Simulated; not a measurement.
**YHg(100) (Pm-3m bulk, 6 atomic planes (those closer than 0.6 Å count as one), 9 Å, Hg-terminated): images, spectra and barriers**

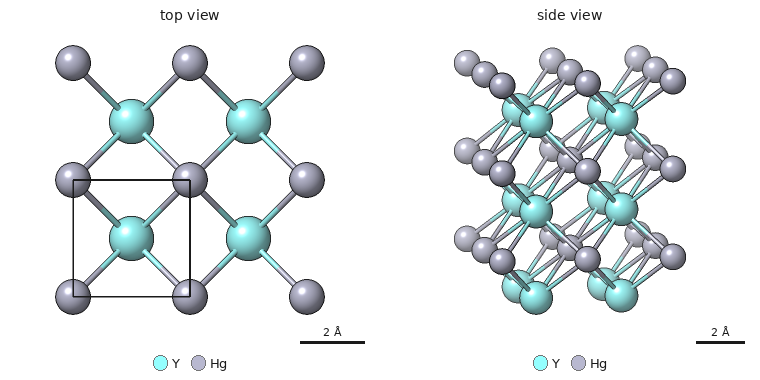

The relaxed structure from above and from the side.

Theory: DFT PBE, scalar-relativistic, plane waves, PAW. Cutoff 420 eV, 16 × 16 k-points, Gaussian smearing 0.1 eV, dipole correction. The slab is a cut without reconstruction beyond its cell, at the source's lattice constants, with its lower half held fixed and the rest relaxed. No spin polarisation. Spin–orbit coupling is left out; with Hg it can shift levels and gaps. The run warns that the functional's potential is rough in the thin density of the vacuum, where the tip is; weak contrasts and barriers may feel it.

The STM signal is simulated in the Tersoff–Hamann approximation. Bias windows are sharp sums over the levels of the k mesh.

```cif
data_structure
_symmetry_space_group_name_H-M 'P 1'
_symmetry_Int_Tables_number 1
_cell_length_a 3.6820
_cell_length_b 3.6820
_cell_length_c 26.2050
_cell_angle_alpha 90.000
_cell_angle_beta 90.000
_cell_angle_gamma 90.000
_cell_volume 355.26
loop_
_atom_site_label
_atom_site_type_symbol
_atom_site_fract_x
_atom_site_fract_y
_atom_site_fract_z
_atom_site_occupancy
Y1 Y 0.50000 0.50000 0.32437 1
Hg1 Hg 0.00000 0.00000 0.39462 1
Y2 Y 0.50000 0.50000 0.46487 1
Hg2 Hg 0.00000 0.00000 0.53771 1
Y3 Y 0.50000 0.50000 0.61166 1
Hg3 Hg 0.00000 0.00000 0.68056 1
```

The last single point, restarted from the relaxation's density, took 3.4 min on 1 thread of Arm Neoverse V2, on a shared host, peak memory 1 GiB.

## 1. One image

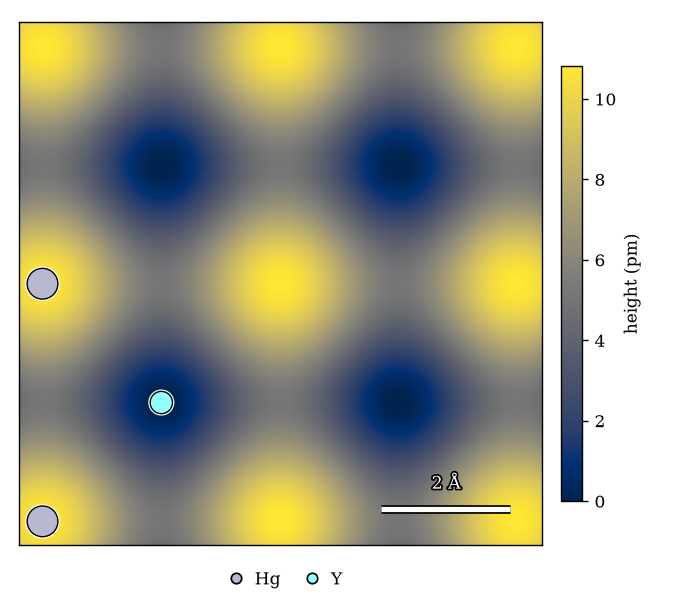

Constant-current image at a set point of 3.8 × 10⁻⁵ e/Å³ of this surface, sample bias −2.00 V. The atoms seen from above are drawn over one corner (deeper ones smaller).

> What lies under the maxima and minima of this image?

The brightest spots lie over the top Hg atoms; the darkest points are over the sites above the Y atoms 1.8 Å below the top plane. The corrugation is 11 pm at a mean tip height of 4.0 Å.

## 2. Approach curves

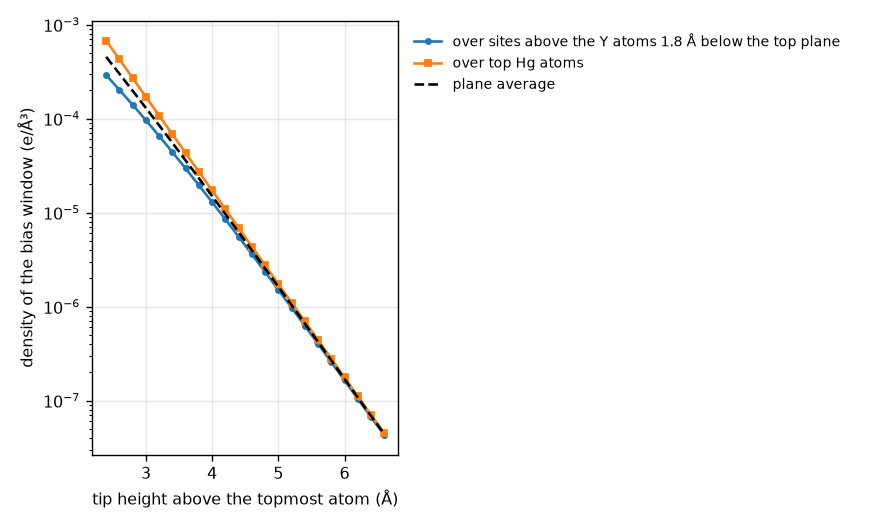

Approach curves over this surface at a sample bias of +0.25 V.

> Estimate the decay constant and the apparent barrier, and compare with the vacuum level, which the run puts 4.18 eV above zero bias.

Near 4 Å the plane average falls as exp(−2.19 z/Å), a factor of 9 per ångström, which gives an apparent barrier of 4.6 eV (0.952 eV Å² times the slope squared). The upper edge of the window lies 3.93 eV under the vacuum level. The apparent barrier is above 3.93 eV. The value exceeds even the 4.18 eV between the vacuum level and the deepest states of the window, so their depth alone doesn't explain it. States away from the zone centre decay faster, since their momentum along the surface adds to the barrier, and that may account for the rest.

## 3. States by depth

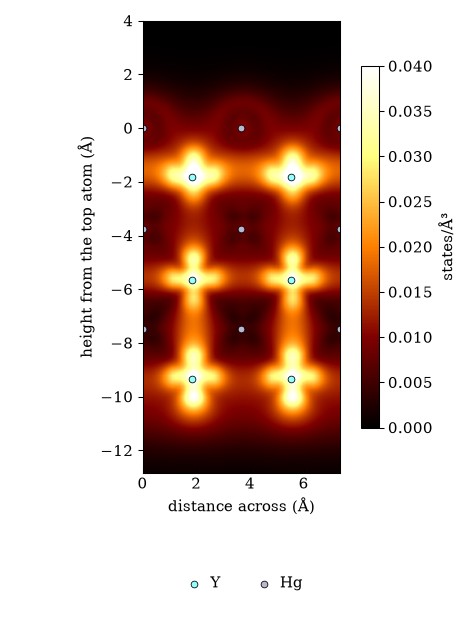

Density of all states between 0.00 and +0.25 eV (zero: the Fermi level) of this surface: side view, averaged along the second cell vector.

The picture shows the smooth PAW orbitals' density alone; the shares below count all of it.

> Where in the slab do these states sit?

The window holds 2.7 states per cell. Shares by plane (space cut midway between planes), top to bottom: Hg 11 %, Y 21 %, Hg 10 %, Y 18 %, Hg 11 %, Y 29 %; the outer planes' shares include the vacuum, and density in a gap between layers is shared out between the planes on either side.
